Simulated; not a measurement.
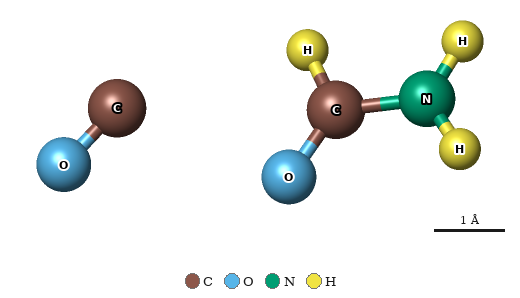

Figure 1. The input geometry (ball-and-stick view, seen at a tilt). Bond lengths as drawn: C–H 1.11 Å, C–N 1.35 Å, C–O 1.12 to 1.21 Å and H–N 1.00 to 1.01 Å.

## Run report: C2H3NO2, molecular dynamics (part 1 of 2)

C2H3NO2, SMILES [C-]#[O+].NC=O, computed with RKS PBE0-D4/def2-SVP.

Input
```yaml
crystal:
  periodic: [false, false, false]
  atoms:
    - {symbol: C, position_ang: [0.538883, -0.129351, -2.808965]}
    - {symbol: O, position_ang: [-0.195648, -0.447438, -3.597334]}
    - {symbol: N, position_ang: [-0.088394, 0.160591, 1.755896]}
    - {symbol: C, position_ang: [-0.029838, 0.034145, 0.414219]}
    - {symbol: O, position_ang: [-0.945286, -0.333131, -0.283525]}
    - {symbol: H, position_ang: [-0.944767, -0.060441, 2.235653]}
    - {symbol: H, position_ang: [0.706184, 0.471070, 2.283966]}
    - {symbol: H, position_ang: [0.958969, 0.304555, -0.000010]}
basis:
  gaussian: {orbitals: def2-SVP}
hamiltonian: {xc: pbe0, dispersion: d4}
md: {n_steps: 80, timestep: 0.5, temperature: 200, ensemble: nve, seed: 162, initial_velocities: maxwell_boltzmann}
```

Machine: 4 threads of Arm Neoverse V1, 23 GiB of memory available, shared host.

Command:
```bash
dft run in.yaml --threads 4 --pin off --events-out ev --progress --plain --max-ram 9574MiB
```

Log
```
Functional definition: PBE0
  name "PBE0"
  cite "Adamo & Barone, J. Chem. Phys. 110, 6158 (1999) doi:10.1063/1.478522"
  cite "Perdew, Burke & Ernzerhof, Phys. Rev. Lett. 77, 3865 (1996) doi:10.1103/PhysRevLett.77.3865"
  parent pbe
  parameter a = 0.25
  parameter kappa = 0.804
  parameter beta = 0.06672455060314922
  exchange = (1 - a)*pbe_x(kappa = kappa, mu = beta*pi^2/3) + a*exact_x
  correlation = pbe_c(beta = beta)
940 factors; integrals over basis functions are off by at most 3.2e-4 eV
mean field evaluation 1: about -7686.3588 eV, gradient 5.6e1 eV
mean field evaluation 2: about -7678.1703 eV, gradient 8.7e1 eV
mean field evaluation 4: about -7692.0241 eV, gradient 3.7e0 eV
mean field evaluation 8: about -7692.1014 eV, gradient 1.6e-1 eV
mean field -7692.10148559 eV, -282.6795157019 hartree, gradient 2.0e-5 eV, S^2 0.000000; 0 other end points of the search recorded, 0 dependent functions left out
the calculation of the forces begins
reference -7692.10150541 eV, -282.6795164301 hartree; 19, 19 occupied and 66, 66 virtual orbitals, 940 factors
md step     0: t =     0.00 fs  T =   200.0 K  F+E_penalty+E_count = -7692.18652722 eV  E_kin = 0.155112 eV  conserved = -7692.03141522 eV  (26 SCF iters)
these checks for a lower state are left out or cut short: starts, cluster_reference, orbital_swaps, neighbouring_geometries, increment
940 factors; integrals over basis functions are off by at most 3.3e-4 eV
mean field evaluation 16: about -7692.0512 eV, gradient 8.3e-1 eV
mean field -7692.10365209 eV, -282.6795953193 hartree, gradient 9.3e-6 eV, S^2 0.000000; 0 other end points of the search recorded, 0 dependent functions left out
the calculation of the forces begins
reference -7692.10367195 eV, -282.6795960490 hartree; 19, 19 occupied and 66, 66 virtual orbitals, 940 factors
md step     1: t =     0.50 fs  T =   202.7 K  F+E_penalty+E_count = -7692.18868065 eV  E_kin = 0.157209 eV  conserved = -7692.03147144 eV  (33 SCF iters)
[... from here on the SCF iterations and repeated set-up lines of each step are left out, up to the last step ...]
md step     2: t =     1.00 fs  T =   196.1 K  F+E_penalty+E_count = -7692.18348850 eV  E_kin = 0.152094 eV  conserved = -7692.03139499 eV  (33 SCF iters)
md step     3: t =     1.50 fs  T =   181.6 K  F+E_penalty+E_count = -7692.17208002 eV  E_kin = 0.140852 eV  conserved = -7692.03122848 eV  (33 SCF iters)
md step     4: t =     2.00 fs  T =   162.4 K  F+E_penalty+E_count = -7692.15702378 eV  E_kin = 0.125990 eV  conserved = -7692.03103423 eV  (33 SCF iters)
md step     5: t =     2.50 fs  T =   142.5 K  F+E_penalty+E_count = -7692.14135719 eV  E_kin = 0.110487 eV  conserved = -7692.03087013 eV  (33 SCF iters)
md step     6: t =     3.00 fs  T =   124.9 K  F+E_penalty+E_count = -7692.12766202 eV  E_kin = 0.096885 eV  conserved = -7692.03077687 eV  (34 SCF iters)
md step     7: t =     3.50 fs  T =   111.7 K  F+E_penalty+E_count = -7692.11741639 eV  E_kin = 0.086647 eV  conserved = -7692.03076988 eV  (26 SCF iters)
md step     8: t =     4.00 fs  T =   103.0 K  F+E_penalty+E_count = -7692.11074526 eV  E_kin = 0.079907 eV  conserved = -7692.03083788 eV  (25 SCF iters)
md step     9: t =     4.50 fs  T =    97.6 K  F+E_penalty+E_count = -7692.10660738 eV  E_kin = 0.075663 eV  conserved = -7692.03094413 eV  (26 SCF iters)
md step    10: t =     5.00 fs  T =    93.3 K  F+E_penalty+E_count = -7692.10338450 eV  E_kin = 0.072349 eV  conserved = -7692.03103577 eV  (25 SCF iters)
md step    11: t =     5.50 fs  T =    88.5 K  F+E_penalty+E_count = -7692.09971051 eV  E_kin = 0.068647 eV  conserved = -7692.03106373 eV  (25 SCF iters)
md step    12: t =     6.00 fs  T =    82.8 K  F+E_penalty+E_count = -7692.09521961 eV  E_kin = 0.064210 eV  conserved = -7692.03100930 eV  (26 SCF iters)
md step    13: t =     6.50 fs  T =    77.2 K  F+E_penalty+E_count = -7692.09081127 eV  E_kin = 0.059910 eV  conserved = -7692.03090111 eV  (26 SCF iters)
md step    14: t =     7.00 fs  T =    74.0 K  F+E_penalty+E_count = -7692.08819468 eV  E_kin = 0.057392 eV  conserved = -7692.03080306 eV  (26 SCF iters)
md step    15: t =     7.50 fs  T =    75.0 K  F+E_penalty+E_count = -7692.08891344 eV  E_kin = 0.058141 eV  conserved = -7692.03077282 eV  (26 SCF iters)
md step    16: t =     8.00 fs  T =    80.8 K  F+E_penalty+E_count = -7692.09346987 eV  E_kin = 0.062647 eV  conserved = -7692.03082238 eV  (26 SCF iters)
md step    17: t =     8.50 fs  T =    90.5 K  F+E_penalty+E_count = -7692.10112828 eV  E_kin = 0.070212 eV  conserved = -7692.03091612 eV  (26 SCF iters)
md step    18: t =     9.00 fs  T =   102.4 K  F+E_penalty+E_count = -7692.11043167 eV  E_kin = 0.079426 eV  conserved = -7692.03100550 eV  (27 SCF iters)
md step    19: t =     9.50 fs  T =   114.6 K  F+E_penalty+E_count = -7692.11993852 eV  E_kin = 0.088875 eV  conserved = -7692.03106357 eV  (26 SCF iters)
md step    20: t =    10.00 fs  T =   125.8 K  F+E_penalty+E_count = -7692.12866785 eV  E_kin = 0.097577 eV  conserved = -7692.03109041 eV  (26 SCF iters)
md step    21: t =    10.50 fs  T =   135.4 K  F+E_penalty+E_count = -7692.13613463 eV  E_kin = 0.105035 eV  conserved = -7692.03109918 eV  (26 SCF iters)
md step    22: t =    11.00 fs  T =   143.2 K  F+E_penalty+E_count = -7692.14217147 eV  E_kin = 0.111071 eV  conserved = -7692.03110063 eV  (26 SCF iters)
md step    23: t =    11.50 fs  T =   149.1 K  F+E_penalty+E_count = -7692.14675407 eV  E_kin = 0.115653 eV  conserved = -7692.03110077 eV  (26 SCF iters)
md step    24: t =    12.00 fs  T =   153.2 K  F+E_penalty+E_count = -7692.14988614 eV  E_kin = 0.118781 eV  conserved = -7692.03110481 eV  (34 SCF iters)
md step    25: t =    12.50 fs  T =   155.2 K  F+E_penalty+E_count = -7692.15150430 eV  E_kin = 0.120386 eV  conserved = -7692.03111825 eV  (34 SCF iters)
md step    26: t =    13.00 fs  T =   155.1 K  F+E_penalty+E_count = -7692.15139730 eV  E_kin = 0.120256 eV  conserved = -7692.03114160 eV  (33 SCF iters)
md step    27: t =    13.50 fs  T =   152.2 K  F+E_penalty+E_count = -7692.14921644 eV  E_kin = 0.118053 eV  conserved = -7692.03116342 eV  (34 SCF iters)
md step    28: t =    14.00 fs  T =   146.4 K  F+E_penalty+E_count = -7692.14467106 eV  E_kin = 0.113511 eV  conserved = -7692.03115962 eV  (34 SCF iters)
md step    29: t =    14.50 fs  T =   137.7 K  F+E_penalty+E_count = -7692.13790232 eV  E_kin = 0.106797 eV  conserved = -7692.03110501 eV  (34 SCF iters)
md step    30: t =    15.00 fs  T =   127.5 K  F+E_penalty+E_count = -7692.12984750 eV  E_kin = 0.098852 eV  conserved = -7692.03099547 eV  (34 SCF iters)
md step    31: t =    15.50 fs  T =   117.9 K  F+E_penalty+E_count = -7692.12227112 eV  E_kin = 0.091407 eV  conserved = -7692.03086405 eV  (34 SCF iters)
md step    32: t =    16.00 fs  T =   111.5 K  F+E_penalty+E_count = -7692.11723105 eV  E_kin = 0.086458 eV  conserved = -7692.03077349 eV  (34 SCF iters)
md step    33: t =    16.50 fs  T =   110.0 K  F+E_penalty+E_count = -7692.11611389 eV  E_kin = 0.085333 eV  conserved = -7692.03078069 eV  (34 SCF iters)
md step    34: t =    17.00 fs  T =   113.3 K  F+E_penalty+E_count = -7692.11878858 eV  E_kin = 0.087894 eV  conserved = -7692.03089425 eV  (34 SCF iters)
md step    35: t =    17.50 fs  T =   119.2 K  F+E_penalty+E_count = -7692.12349069 eV  E_kin = 0.092427 eV  conserved = -7692.03106359 eV  (33 SCF iters)
md step    36: t =    18.00 fs  T =   124.3 K  F+E_penalty+E_count = -7692.12759581 eV  E_kin = 0.096388 eV  conserved = -7692.03120814 eV  (27 SCF iters)
md step    37: t =    18.50 fs  T =   125.8 K  F+E_penalty+E_count = -7692.12885333 eV  E_kin = 0.097592 eV  conserved = -7692.03126159 eV  (33 SCF iters)
md step    38: t =    19.00 fs  T =   122.8 K  F+E_penalty+E_count = -7692.12641633 eV  E_kin = 0.095216 eV  conserved = -7692.03120056 eV  (33 SCF iters)
md step    39: t =    19.50 fs  T =   116.3 K  F+E_penalty+E_count = -7692.12121076 eV  E_kin = 0.090160 eV  conserved = -7692.03105072 eV  (34 SCF iters)
md step    40: t =    20.00 fs  T =   109.2 K  F+E_penalty+E_count = -7692.11554604 eV  E_kin = 0.084673 eV  conserved = -7692.03087308 eV  (34 SCF iters)
md step    41: t =    20.50 fs  T =   105.0 K  F+E_penalty+E_count = -7692.11216832 eV  E_kin = 0.081428 eV  conserved = -7692.03074018 eV  (34 SCF iters)
md step    42: t =    21.00 fs  T =   106.3 K  F+E_penalty+E_count = -7692.11313309 eV  E_kin = 0.082425 eV  conserved = -7692.03070786 eV  (25 SCF iters)
md step    43: t =    21.50 fs  T =   113.7 K  F+E_penalty+E_count = -7692.11893702 eV  E_kin = 0.088144 eV  conserved = -7692.03079297 eV  (25 SCF iters)
md step    44: t =    22.00 fs  T =   125.4 K  F+E_penalty+E_count = -7692.12825295 eV  E_kin = 0.097286 eV  conserved = -7692.03096706 eV  (26 SCF iters)
md step    45: t =    22.50 fs  T =   138.2 K  F+E_penalty+E_count = -7692.13836799 eV  E_kin = 0.107200 eV  conserved = -7692.03116783 eV  (34 SCF iters)
md step    46: t =    23.00 fs  T =   148.1 K  F+E_penalty+E_count = -7692.14614863 eV  E_kin = 0.114825 eV  conserved = -7692.03132318 eV  (34 SCF iters)
md step    47: t =    23.50 fs  T =   151.9 K  F+E_penalty+E_count = -7692.14916964 eV  E_kin = 0.117793 eV  conserved = -7692.03137647 eV  (34 SCF iters)
md step    48: t =    24.00 fs  T =   148.7 K  F+E_penalty+E_count = -7692.14659987 eV  E_kin = 0.115292 eV  conserved = -7692.03130791 eV  (34 SCF iters)
md step    49: t =    24.50 fs  T =   139.7 K  F+E_penalty+E_count = -7692.13950419 eV  E_kin = 0.108359 eV  conserved = -7692.03114565 eV  (34 SCF iters)
md step    50: t =    25.00 fs  T =   128.2 K  F+E_penalty+E_count = -7692.13040411 eV  E_kin = 0.099448 eV  conserved = -7692.03095597 eV  (26 SCF iters)
md step    51: t =    25.50 fs  T =   117.9 K  F+E_penalty+E_count = -7692.12225543 eV  E_kin = 0.091443 eV  conserved = -7692.03081250 eV  (26 SCF iters)
md step    52: t =    26.00 fs  T =   111.6 K  F+E_penalty+E_count = -7692.11731451 eV  E_kin = 0.086554 eV  conserved = -7692.03076033 eV  (25 SCF iters)
md step    53: t =    26.50 fs  T =   110.4 K  F+E_penalty+E_count = -7692.11643131 eV  E_kin = 0.085632 eV  conserved = -7692.03079966 eV  (25 SCF iters)
md step    54: t =    27.00 fs  T =   113.6 K  F+E_penalty+E_count = -7692.11902085 eV  E_kin = 0.088123 eV  conserved = -7692.03089762 eV  (27 SCF iters)
md step    55: t =    27.50 fs  T =   119.3 K  F+E_penalty+E_count = -7692.12355521 eV  E_kin = 0.092543 eV  conserved = -7692.03101174 eV  (26 SCF iters)
md step    56: t =    28.00 fs  T =   125.2 K  F+E_penalty+E_count = -7692.12822908 eV  E_kin = 0.097123 eV  conserved = -7692.03110647 eV  (33 SCF iters)
md step    57: t =    28.50 fs  T =   129.4 K  F+E_penalty+E_count = -7692.13153605 eV  E_kin = 0.100378 eV  conserved = -7692.03115845 eV  (33 SCF iters)
md step    58: t =    29.00 fs  T =   130.9 K  F+E_penalty+E_count = -7692.13265429 eV  E_kin = 0.101497 eV  conserved = -7692.03115703 eV  (33 SCF iters)
md step    59: t =    29.50 fs  T =   129.6 K  F+E_penalty+E_count = -7692.13161991 eV  E_kin = 0.100515 eV  conserved = -7692.03110512 eV  (33 SCF iters)
md step    60: t =    30.00 fs  T =   126.7 K  F+E_penalty+E_count = -7692.12927609 eV  E_kin = 0.098257 eV  conserved = -7692.03101868 eV  (33 SCF iters)
md step    61: t =    30.50 fs  T =   123.9 K  F+E_penalty+E_count = -7692.12700068 eV  E_kin = 0.096074 eV  conserved = -7692.03092653 eV  (26 SCF iters)
md step    62: t =    31.00 fs  T =   123.0 K  F+E_penalty+E_count = -7692.12624325 eV  E_kin = 0.095380 eV  conserved = -7692.03086351 eV  (26 SCF iters)
md step    63: t =    31.50 fs  T =   125.2 K  F+E_penalty+E_count = -7692.12797820 eV  E_kin = 0.097119 eV  conserved = -7692.03085910 eV  (26 SCF iters)
md step    64: t =    32.00 fs  T =   130.7 K  F+E_penalty+E_count = -7692.13225847 eV  E_kin = 0.101336 eV  conserved = -7692.03092248 eV  (26 SCF iters)
md step    65: t =    32.50 fs  T =   138.0 K  F+E_penalty+E_count = -7692.13809458 eV  E_kin = 0.107062 eV  conserved = -7692.03103262 eV  (34 SCF iters)
md step    66: t =    33.00 fs  T =   145.2 K  F+E_penalty+E_count = -7692.14379078 eV  E_kin = 0.112646 eV  conserved = -7692.03114493 eV  (34 SCF iters)
md step    67: t =    33.50 fs  T =   150.1 K  F+E_penalty+E_count = -7692.14762678 eV  E_kin = 0.116412 eV  conserved = -7692.03121450 eV  (34 SCF iters)
md step    68: t =    34.00 fs  T =   151.3 K  F+E_penalty+E_count = -7692.14853359 eV  E_kin = 0.117312 eV  conserved = -7692.03122148 eV  (34 SCF iters)
md step    69: t =    34.50 fs  T =   148.6 K  F+E_penalty+E_count = -7692.14639293 eV  E_kin = 0.115214 eV  conserved = -7692.03117870 eV  (34 SCF iters)
md step    70: t =    35.00 fs  T =   142.8 K  F+E_penalty+E_count = -7692.14184828 eV  E_kin = 0.110731 eV  conserved = -7692.03111727 eV  (34 SCF iters)
md step    71: t =    35.50 fs  T =   135.1 K  F+E_penalty+E_count = -7692.13583741 eV  E_kin = 0.104773 eV  conserved = -7692.03106474 eV  (34 SCF iters)
md step    72: t =    36.00 fs  T =   126.5 K  F+E_penalty+E_count = -7692.12916897 eV  E_kin = 0.098136 eV  conserved = -7692.03103261 eV  (27 SCF iters)
md step    73: t =    36.50 fs  T =   117.8 K  F+E_penalty+E_count = -7692.12233902 eV  E_kin = 0.091323 eV  conserved = -7692.03101625 eV  (25 SCF iters)
md step    74: t =    37.00 fs  T =   109.1 K  F+E_penalty+E_count = -7692.11559775 eV  E_kin = 0.084596 eV  conserved = -7692.03100178 eV  (25 SCF iters)
md step    75: t =    37.50 fs  T =   100.8 K  F+E_penalty+E_count = -7692.10916252 eV  E_kin = 0.078187 eV  conserved = -7692.03097585 eV  (25 SCF iters)
md step    76: t =    38.00 fs  T =    93.5 K  F+E_penalty+E_count = -7692.10342145 eV  E_kin = 0.072486 eV  conserved = -7692.03093570 eV  (25 SCF iters)
md step    77: t =    38.50 fs  T =    87.8 K  F+E_penalty+E_count = -7692.09897417 eV  E_kin = 0.068080 eV  conserved = -7692.03089379 eV  (25 SCF iters)
md step    78: t =    39.00 fs  T =    84.5 K  F+E_penalty+E_count = -7692.09644287 eV  E_kin = 0.065570 eV  conserved = -7692.03087282 eV  (25 SCF iters)
```

Run time: the run behind this (8 atoms in its input) needed 64 s (wall time) on 4 threads of Arm Neoverse V1. The machine was shared, and the program was a development build.
